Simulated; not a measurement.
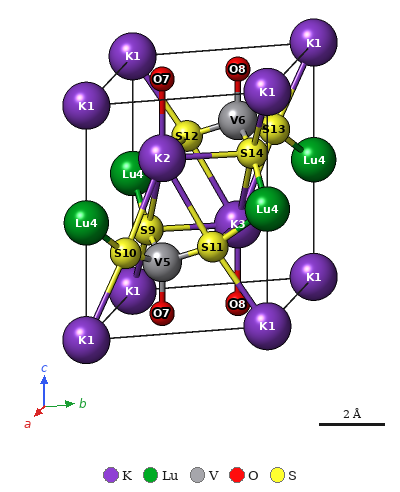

The structure as given in the input (ball-and-stick view of the cell of the calculation, seen slightly off an axis; atoms are numbered from 1 in the order of the input).

Geometry relaxation, with input and output: K$_{3}$LuV$_{2}$S$_{6}$O$_{2}$ (part 1 of 3)

System: K$_{3}$LuV$_{2}$S$_{6}$O$_{2}$ (P-3m1, 14 atoms in the cell).
Method: DFT, PBE, plane-wave PAW, default files, scalar-relativistic, no spin polarisation.

The structure is a cell in which some sites were substituted by a generator. It belongs to a series of runs on one base structure; here: all 6 O of one site replaced by S, ions relaxed. Figures and captions count atoms from 1; the log counts them from 0 in places.

The input
```yaml
crystal:
  lattice:
    - [5.855000546, 0.0, 0.0]
    - [-2.927500273, 5.070579212, 0.0]
    - [0.0, 0.0, 7.578]
  atoms:
    - { symbol: K, position: [0.0, 0.0, 0.0] }
    - { symbol: K, position: [0.6666666667, 0.3333333333, 0.6860998002] }
    - { symbol: K, position: [0.3333333333, 0.6666666667, 0.3139001998] }
    - { symbol: Lu, position: [0.0, 0.0, 0.5] }
    - { symbol: V, position: [0.6666666667, 0.3333333333, 0.2422489221] }
    - { symbol: V, position: [0.3333333333, 0.6666666667, 0.7577510779] }
    - { symbol: O, position: [0.6666666667, 0.3333333333, 0.0236917283] }
    - { symbol: O, position: [0.3333333333, 0.6666666667, 0.9763082717] }
    - { symbol: S, position: [0.3453544789, 0.1726772395, 0.3237131024] }
    - { symbol: S, position: [0.8273227605, 0.1726772395, 0.3237131024] }
    - { symbol: S, position: [0.8273227605, 0.6546455211, 0.3237131024] }
    - { symbol: S, position: [0.1726772395, 0.3453544789, 0.6762868976] }
    - { symbol: S, position: [0.1726772395, 0.8273227605, 0.6762868976] }
    - { symbol: S, position: [0.6546455211, 0.8273227605, 0.6762868976] }
kpoints:
  mp_grid: { grid: [4, 4, 3] }
scf:
  occupations: { method: fermi_dirac, width: 0.02 }
hamiltonian:
  xc: pbe
  pseudopotentials: { kind: paw }
output:
  forces: true
  stress: true
  populations: true
  efg:
    quadrupole_moments_barn: { K: 0.0603, Lu: 3.49, V: -0.052, O: -0.02558, S: -0.0694 }
    contact_densities: true
  write_density: true
  write_potential: true
  elf: true
  volumetric_format: npy
relax:
  f_tol: 0.02
  max_steps: 60
```

Run on 1 thread of Arm Neoverse V1, 112 GiB of memory available, shared host.

Launched with:
```bash
dft run input.yaml --threads 1 --pin off --max-ram 3072MiB --backend cpu --events-out ev --progress --plain --runs-dir out
```

Log
```
Warning: output.stress: scf.convergence.dr2_threshold = 1e-7 eV (the SCF's general default) is looser than the 1.4e-9 eV advised for a printed stress (1e-10 eV for each atom of the cell: 14). What an SCF threshold leaves in a stress goes as its square root, and in the free energy as the threshold itself, and one threshold admits the most on a small cell: of the crystals measured, under no hybrid functional and no lock of the moments, on runs that ended without the residual-converged pass, on stresses that held no estimate of that error, the worst erred by over 100 MPa in a component at 1e-7 eV an atom and by under 5 at 1e-10. Every solve of this run answers to scf.convergence.dr2_threshold, and the tensor of one is reported: a single SCF on the reported geometry and on this run's grids (its basis.xc_grid and basis.ecutrho_ratio typed), with scf.convergence.dr2_threshold at 1.4e-9 eV or tighter, prints it and tightens no other solve. Else set scf.convergence.dr2_threshold to 1.4e-9 eV or tighter. The threshold is an SCF's pass mark: one that does not reach it within its budget of iterations ends unconverged, or closes short of it on a stop that the run arms, and scf.convergence.dr2_threshold's page says what that costs each kind of run
Lu: projections on atomic orbitals take those of the free atom [Kr 4d10] 4f14 5s2 5p6 5d1 6s2, of charge +0.00 (hamiltonian.pseudopotentials.projection_atoms); the dataset's partial waves leave at most 5.1e-5 of an orbital's norm unspanned inside its sphere
Lu: output.efg is read without spin–orbit coupling, which moves field gradients at and beside such atoms by some per cent and up to a factor of two; PAW files take it under magnetization.noncollinear and magnetization.spin_orbit
Engine: dft, aarch64-unknown-linux-gnu
Pseudopotentials: kind: paw
Pseudopotential: K, paw, valence charge 9, recommended cutoff 420 eV (normal), K.paw
Pseudopotential: Lu, paw, valence charge 25, recommended cutoff 420 eV (normal), Lu.paw
Pseudopotential: V, paw, valence charge 13, recommended cutoff 420 eV (normal), V.paw
Pseudopotential: O, paw, valence charge 6, recommended cutoff 420 eV (normal), O.paw
Pseudopotential: S, paw, valence charge 6, recommended cutoff 420 eV (normal), S.paw
Functional definition: PBE
  parameter kappa = 0.804
  parameter beta = 0.06672455060314922
  exchange = pbe_x(kappa = kappa, mu = beta*pi^2/3)
  correlation = pbe_c(beta = beta)
Crystal: 14 atoms, lattice volume = 224.978 Å³
Basis set: ecut = 420 eV, 4393 PW (Γ), exchange–correlation on 80×80×108 points (8 copies of the dense FFT grid, shifted against one another)
Bands: 77, of which v1, the nominal top of the filled ones, is band 63 counted from 1 (62 counted from 0)
Symmetry: 12 space group operations
Space group: P-3m1 (ITA 164), of the structure as read, at distance tolerance 6.1e-5 Å
k-points: 9 of 48
Non-local potential: K, projectors of the file, l = 0: 3, l = 1: 2, l = 2: 2
Non-local potential: Lu, projectors of the file, l = 0: 3, l = 1: 2, l = 2: 2, l = 3: 3
Non-local potential: V, projectors of the file, l = 0: 3, l = 1: 2, l = 2: 3, l = 3: 1
Non-local potential: O, projectors of the file, l = 0: 2, l = 1: 2, l = 2: 1
Non-local potential: S, projectors of the file, l = 0: 2, l = 1: 2, l = 2: 2
PAW form: soft (Blöchl's): semilocal exchange-correlation on the pseudo side does not see the compensation charge
PAW one-centre angular grid: K, 110 points (default); XC on 64 Gauss nodes
PAW one-centre angular grid: Lu, 590 points (default); XC on 64 Gauss nodes
PAW one-centre angular grid: V, 590 points (default); XC on 64 Gauss nodes
PAW one-centre angular grid: O, 110 points (default); XC on 64 Gauss nodes
PAW one-centre angular grid: S, 110 points (default); XC on 64 Gauss nodes
Initial density: superposition of atomic densities (neutral atoms: chi_scale 0, normalization atom), corrected by the library's trained network
Initial wavefunctions: pseudopotential atomic-orbital guess
Functional: x = pbe(κ = 0.804, μ = 0.2195149727645171), c = pbe(β = 0.06672455060314922)
SCF iter   1: F=—  HF=-31706.678382 eV  |F-HF|=—  |Δ(HF+E_count)|=         —  Δρ=1.28e-2  dr2=5.02e-1  ethr=1.77e-3  ⟨swp⟩=7.9  Hψ=3593  notcnv=0  defer=13
preconditioner: auto → Resta (q_TF=auto, 2.477 Å⁻¹)  ε∞=6.3  [insulator: Δε(μ)=0.365 eV  Ē_g=10.563 eV  σ=0.020 eV  W_gap=1.00  n_scr=52 (ndim 8)  ℏωp=24.3 eV  f_vac=0.056  D(μ)=0.00/eV (n_scr^D=0)  ε∞_Penn≈6.3]
SCF iter   2: F=—  HF=-31706.631632 eV  |F-HF|=—  |Δ(HF+E_count)|=   4.68e-2  Δρ=9.85e-3  dr2=2.19e-1  ethr=3.98e-4  ⟨swp⟩=4.0  Hψ=1520  notcnv=0  defer=63
SCF iter   3: F=—  HF=-31706.577799 eV  |F-HF|=—  |Δ(HF+E_count)|=   5.38e-2  Δρ=3.39e-3  dr2=2.89e-2  ethr=1.74e-4  ⟨swp⟩=3.9  Hψ=1401  notcnv=0  defer=58
SCF iter   4: F=—  HF=-31706.577649 eV  |F-HF|=—  |Δ(HF+E_count)|=   1.51e-4  Δρ=1.45e-3  dr2=4.33e-3  ethr=2.30e-5  ⟨swp⟩=3.6  Hψ=1407  notcnv=0  defer=58
SCF iter   5: F=—  HF=-31706.577486 eV  |F-HF|=—  |Δ(HF+E_count)|=   1.63e-4  Δρ=6.40e-4  dr2=7.78e-4  ethr=3.44e-6  ⟨swp⟩=2.1  Hψ=1249  notcnv=0  defer=58
SCF iter   6: F=—  HF=-31706.577484 eV  |F-HF|=—  |Δ(HF+E_count)|=   1.43e-6  Δρ=3.04e-4  dr2=1.83e-4  ethr=6.18e-7  ⟨swp⟩=3.0  Hψ=1513  notcnv=0  defer=58
SCF iter   7: F=—  HF=-31706.577476 eV  |F-HF|=—  |Δ(HF+E_count)|=   7.81e-6  Δρ=1.12e-4  dr2=2.92e-5  ethr=1.45e-7  ⟨swp⟩=2.0  Hψ=1127  notcnv=0  defer=58
SCF iter   8: F=—  HF=-31706.577485 eV  |F-HF|=—  |Δ(HF+E_count)|=   8.89e-6  Δρ=7.66e-5  dr2=1.23e-5  ethr=7.94e-9  ⟨swp⟩=13.0  Hψ=7706  notcnv=0
SCF iter   9: F=-31706.577484 eV  HF=-31706.577485 eV  |F-HF|=8.29e-7  |Δ(HF+E_count)|=   5.03e-7  Δρ=3.21e-5  dr2=2.07e-6  ethr=7.94e-9  ⟨swp⟩=12.1  Hψ=6979  notcnv=0
SCF 1 converged in 9 iterations: F = -31706.577484 eV  dr2 = 2.07e-6
  greatest PAW one-centre occupation: 1.002 electrons in one spin orbital (limit 2), on the V atom at site 5 (counted from 0), in its partial waves of l = 1
relax step   1: F+E_penalty+E_count = -31706.57748394 eV  Δ(F+E_penalty+E_count) = +0.000e0 eV  max|allowed force component| = 1.709e1 eV/Å  Δτ_max = 0.0000 Å  (9 SCF iters, dr2 threshold 1.00e-5 eV, accepted)
Initial density: handed on by an earlier stage of this run
Initial wavefunctions: those handed on with the density
SCF iter   1: F=—  HF=-31715.932260 eV  |F-HF|=—  |Δ(HF+E_count)|=         —  Δρ=3.87e-2  dr2=4.31e0  ethr=3.10e-3  ⟨swp⟩=6.7  Hψ=2850  notcnv=0  defer=6
preconditioner: auto → Resta (q_TF=auto, 2.477 Å⁻¹)  ε∞=6.2  [insulator: Δε(μ)=0.366 eV  Ē_g=10.643 eV  σ=0.020 eV  W_gap=1.00  n_scr=52 (ndim 8)  ℏωp=24.3 eV  f_vac=0.030  D(μ)=0.00/eV (n_scr^D=0)  ε∞_Penn≈6.2]
SCF iter   2: F=—  HF=-31715.687689 eV  |F-HF|=—  |Δ(HF+E_count)|=   2.45e-1  Δρ=3.33e-2  dr2=2.63e0  ethr=3.10e-3  ⟨swp⟩=3.3  Hψ=1413  notcnv=0  defer=61
preconditioner: auto → LDOS  [metal: Δε(μ)=0.039 eV  Ē_g=10.244 eV  σ=0.020 eV  W_gap=0.39  n_scr=52 (ndim 8)  ℏωp=24.3 eV  f_vac=0.031  D(μ)=2.04/eV (n_scr^D=8)  β→1.0]
SCF iter   3: F=—  HF=-31715.362674 eV  |F-HF|=—  |Δ(HF+E_count)|=   3.25e-1  Δρ=9.14e-3  dr2=2.01e-1  ethr=2.09e-3  ⟨swp⟩=3.0  Hψ=1020  notcnv=0  defer=61
SCF iter   4: F=—  HF=-31715.334577 eV  |F-HF|=—  |Δ(HF+E_count)|=   2.81e-2  Δρ=3.81e-3  dr2=3.35e-2  ethr=1.60e-4  ⟨swp⟩=3.1  Hψ=1189  notcnv=0  defer=62
SCF iter   5: F=—  HF=-31715.332075 eV  |F-HF|=—  |Δ(HF+E_count)|=   2.50e-3  Δρ=1.34e-3  dr2=3.45e-3  ethr=2.66e-5  ⟨swp⟩=3.4  Hψ=1032  notcnv=0  defer=62
SCF iter   6: F=—  HF=-31715.331787 eV  |F-HF|=—  |Δ(HF+E_count)|=   2.88e-4  Δρ=6.07e-4  dr2=6.52e-4  ethr=2.74e-6  ⟨swp⟩=3.0  Hψ=1355  notcnv=0  defer=62
SCF iter   7: F=—  HF=-31715.331636 eV  |F-HF|=—  |Δ(HF+E_count)|=   1.51e-4  Δρ=2.24e-4  dr2=4.40e-5  ethr=5.18e-7  ⟨swp⟩=2.0  Hψ=1386  notcnv=0  defer=62
SCF iter   8: F=-31715.331654 eV  HF=-31715.331654 eV  |F-HF|=1.36e-7  |Δ(HF+E_count)|=   1.80e-5  Δρ=7.09e-5  dr2=6.73e-6  ethr=3.49e-8  ⟨swp⟩=11.2  Hψ=6802  notcnv=0
SCF 2 converged in 8 iterations: F = -31715.331654 eV  dr2 = 6.73e-6
[... from here on the iterations of each SCF are left out, up to the last one ...]
relax step   2: F+E_penalty+E_count = -31715.33165409 eV  Δ(F+E_penalty+E_count) = -8.754e0 eV  max|allowed force component| = 7.092e0 eV/Å  Δτ_max = 0.1943 Å  (8 SCF iters, dr2 threshold 1.00e-4 eV, accepted)
preconditioner: auto → LDOS  [insulator: Δε(μ)=0.064 eV  Ē_g=10.318 eV  σ=0.020 eV  W_gap=0.66  n_scr=52 (ndim 8)  ℏωp=24.3 eV  f_vac=0.014  D(μ)=1.24/eV (n_scr^D=2)  ε∞_Penn≈6.5  β→1.0]
preconditioner: auto → Resta (q_TF=auto, 2.477 Å⁻¹)  ε∞=6.6  [insulator: Δε(μ)=0.118 eV  Ē_g=10.249 eV  σ=0.020 eV  W_gap=0.90  n_scr=52 (ndim 8)  ℏωp=24.3 eV  f_vac=0.018  D(μ)=0.41/eV (n_scr^D=0)  ε∞_Penn≈6.6  β→0.5]
SCF 3 converged in 9 iterations: F = -31718.675279 eV  dr2 = 5.02e-6
relax step   3: F+E_penalty+E_count = -31718.67527922 eV  Δ(F+E_penalty+E_count) = -3.344e0 eV  max|allowed force component| = 2.942e0 eV/Å  Δτ_max = 0.1947 Å  (9 SCF iters, dr2 threshold 1.00e-4 eV, accepted)
preconditioner: auto → Kerker (q_TF=auto, 2.477 Å⁻¹)  [metal: Δε(μ)=0.011 eV  Ē_g=10.086 eV  σ=0.020 eV  W_gap=0.14  n_scr=52 (ndim 8)  ℏωp=24.3 eV  f_vac=0.006  D(μ)=3.44/eV (n_scr^D=22)]
SCF 4 converged in 7 iterations: F = -31721.137327 eV  dr2 = 3.12e-5
relax step   4: F+E_penalty+E_count = -31721.13732707 eV  Δ(F+E_penalty+E_count) = -2.462e0 eV  max|allowed force component| = 1.678e0 eV/Å  Δτ_max = 0.1950 Å  (7 SCF iters, dr2 threshold 1.00e-4 eV, accepted)
preconditioner: auto → Resta (q_TF=auto, 2.477 Å⁻¹)  ε∞=7.0  [insulator: Δε(μ)=0.210 eV  Ē_g=9.869 eV  σ=0.020 eV  W_gap=0.69  n_scr=52 (ndim 8)  ℏωp=24.3 eV  f_vac=0.002  D(μ)=4.66/eV (n_scr^D=22)  ε∞_Penn≈7.0]
SCF 5 converged in 7 iterations: F = -31722.449887 eV  dr2 = 2.13e-6
relax step   5: F+E_penalty+E_count = -31722.44988719 eV  Δ(F+E_penalty+E_count) = -1.313e0 eV  max|allowed force component| = 8.731e-1 eV/Å  Δτ_max = 0.1951 Å  (7 SCF iters, dr2 threshold 1.00e-4 eV, accepted)
preconditioner: auto → Kerker (q_TF=auto, 2.477 Å⁻¹)  [metal: Δε(μ)=0.014 eV  Ē_g=9.683 eV  σ=0.020 eV  W_gap=0.17  n_scr=52 (ndim 8)  ℏωp=24.3 eV  f_vac=0.001  D(μ)=6.40/eV (n_scr^D=40)]
SCF 6 converged in 7 iterations: F = -31722.920816 eV  dr2 = 4.17e-5
relax step   6: F+E_penalty+E_count = -31722.92081579 eV  Δ(F+E_penalty+E_count) = -4.709e-1 eV  max|allowed force component| = 1.145e-1 eV/Å  Δτ_max = 0.2000 Å  (7 SCF iters, dr2 threshold 1.00e-4 eV, accepted)
preconditioner: auto → Resta (q_TF=auto, 2.477 Å⁻¹)  ε∞=7.3  [insulator: Δε(μ)=0.103 eV  Ē_g=9.692 eV  σ=0.020 eV  W_gap=0.56  n_scr=52 (ndim 8)  ℏωp=24.3 eV  f_vac=0.001  D(μ)=4.44/eV (n_scr^D=22)  ε∞_Penn≈7.3]
SCF 7 converged in 7 iterations: F = -31722.922431 eV  dr2 = 3.37e-8
relax step   7: F+E_penalty+E_count = -31722.92243054 eV  Δ(F+E_penalty+E_count) = -1.615e-3 eV  max|allowed force component| = 1.098e-1 eV/Å  Δτ_max = 0.0265 Å  (7 SCF iters, dr2 threshold 8.20e-7 eV, accepted)
preconditioner: auto → Resta (q_TF=auto, 2.477 Å⁻¹)  ε∞=7.3  [insulator: Δε(μ)=0.108 eV  Ē_g=9.699 eV  σ=0.020 eV  W_gap=0.58  n_scr=52 (ndim 8)  ℏωp=24.3 eV  f_vac=0.001  D(μ)=4.49/eV (n_scr^D=22)  ε∞_Penn≈7.3]
SCF 8 converged in 6 iterations: F = -31722.924615 eV  dr2 = 2.74e-8
relax step   8: F+E_penalty+E_count = -31722.92461461 eV  Δ(F+E_penalty+E_count) = -2.184e-3 eV  max|allowed force component| = 8.728e-3 eV/Å  Δτ_max = 0.0070 Å  (6 SCF iters, dr2 threshold 7.54e-7 eV, accepted)
iter 1 solved again at ethr=5.51e-11 eV; its pass at ethr=3.10e-3 eV (dr2=6.94e-8 eV) is discarded
SCF iter   1: F=—  HF=-31722.924662 eV  |F-HF|=—  |Δ(HF+E_count)|=         —  Δρ=9.21e-6  dr2=7.19e-8  ethr=5.51e-11  ⟨swp⟩=2.1  Hψ=2162  notcnv=0  defer=58
preconditioner: auto → Resta (q_TF=auto, 2.477 Å⁻¹)  ε∞=7.3  [insulator: Δε(μ)=0.110 eV  Ē_g=9.700 eV  σ=0.020 eV  W_gap=0.58  n_scr=52 (ndim 8)  ℏωp=24.3 eV  f_vac=0.001  D(μ)=4.48/eV (n_scr^D=22)  ε∞_Penn≈7.3]
iter 2 did not close the SCF: its close was put off for the readings that it lacked (scf_convergence_deferred on its scf_iter line)
SCF iter   2: F=-31722.924615 eV  HF=-31722.924615 eV  |F-HF|=1.41e-8  |Δ(HF+E_count)|=   4.72e-5  Δρ=4.49e-6  dr2=2.48e-8  ethr=5.51e-11  ⟨swp⟩=3.0  Hψ=1634  notcnv=0  defer=58
iter 3 did not close the SCF: its close was put off for the readings that it lacked (scf_convergence_deferred on its scf_iter line)
SCF iter   3: F=-31722.924615 eV  HF=-31722.924615 eV  |F-HF|=9.88e-9  |Δ(HF+E_count)|=   9.87e-9  Δρ=2.97e-6  dr2=1.22e-8  ethr=1.97e-11  ⟨swp⟩=2.1  Hψ=831  notcnv=0  defer=58
iter 4 did not close the SCF: its close was put off for the readings that it lacked (scf_convergence_deferred on its scf_iter line)
SCF iter   4: F=-31722.924615 eV  HF=-31722.924615 eV  |F-HF|=8.39e-9  |Δ(HF+E_count)|=   1.26e-8  Δρ=1.65e-6  dr2=5.48e-9  ethr=9.71e-12  ⟨swp⟩=2.9  Hψ=1203  notcnv=0  defer=58
iter 5 did not close the SCF: its close was put off for the readings that it lacked (scf_convergence_deferred on its scf_iter line)
SCF iter   5: F=-31722.924615 eV  HF=-31722.924615 eV  |F-HF|=2.95e-10  |Δ(HF+E_count)|=  2.91e-11  Δρ=7.49e-7  dr2=4.55e-10  ethr=4.35e-12  ⟨swp⟩=3.0  Hψ=1255  notcnv=0  defer=58
SCF iter   6: F=-31722.924615 eV  HF=-31722.924615 eV  |F-HF|=8.73e-11  |Δ(HF+E_count)|=  2.76e-10  Δρ=3.44e-7  dr2=7.86e-11  ethr=1.00e-12  ⟨swp⟩=6.2  Hψ=4195  notcnv=0
SCF 9 converged in 6 iterations: F = -31722.924615 eV  dr2 = 7.86e-11
relax step   9: F+E_penalty+E_count = -31722.92461462 eV  Δ(F+E_penalty+E_count) = -8.000e-9 eV  max|allowed force component| = 8.690e-3 eV/Å  Δτ_max = 0.0000 Å  (6 SCF iters, accepted)
```

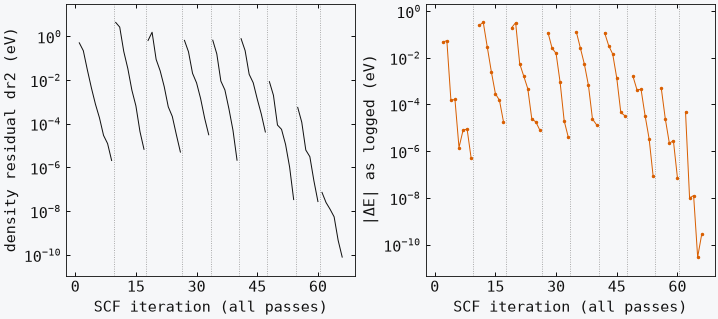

Convergence of the self-consistent field: density residual dr2 and size of the energy change against the SCF iteration. The dotted lines part the SCF passes of the relaxation: geometry steps, rejected trials and re-solves on a re-selected basis. The 9 passes take 6 to 9 iterations each, 66 in all.

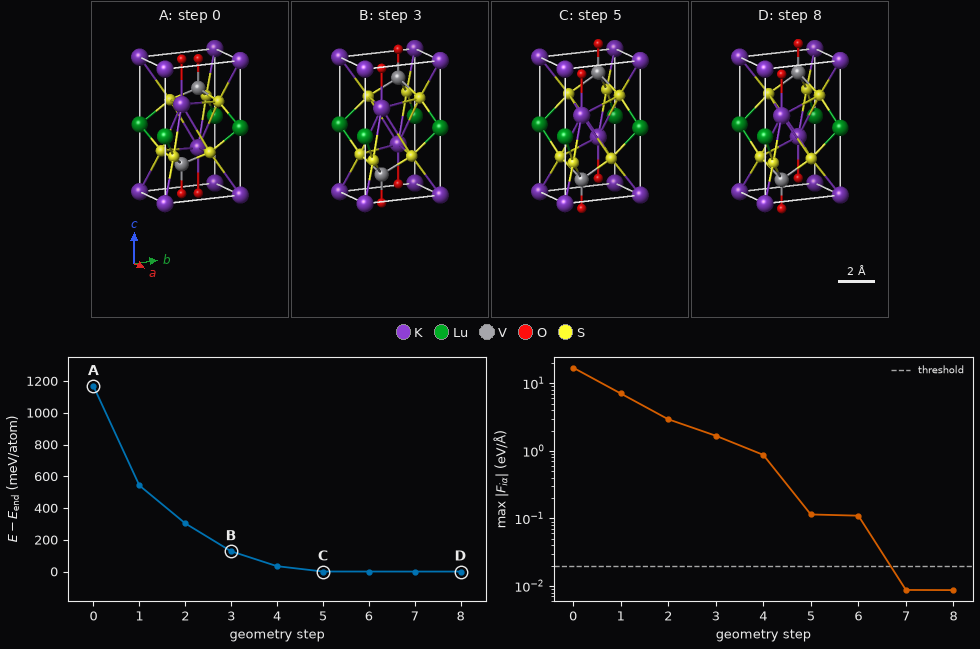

Frames of the relaxation (ball-and-stick view of the cell of the calculation, seen slightly off an axis) above the curves, on which the letters mark them (the first geometry is step 0 here and step 1 in the log).

Run time: the run behind this (14 atoms in its input) took 2.8 min of wall time on one thread of Arm Neoverse V1. The machine was shared with other jobs. The program was a development build.
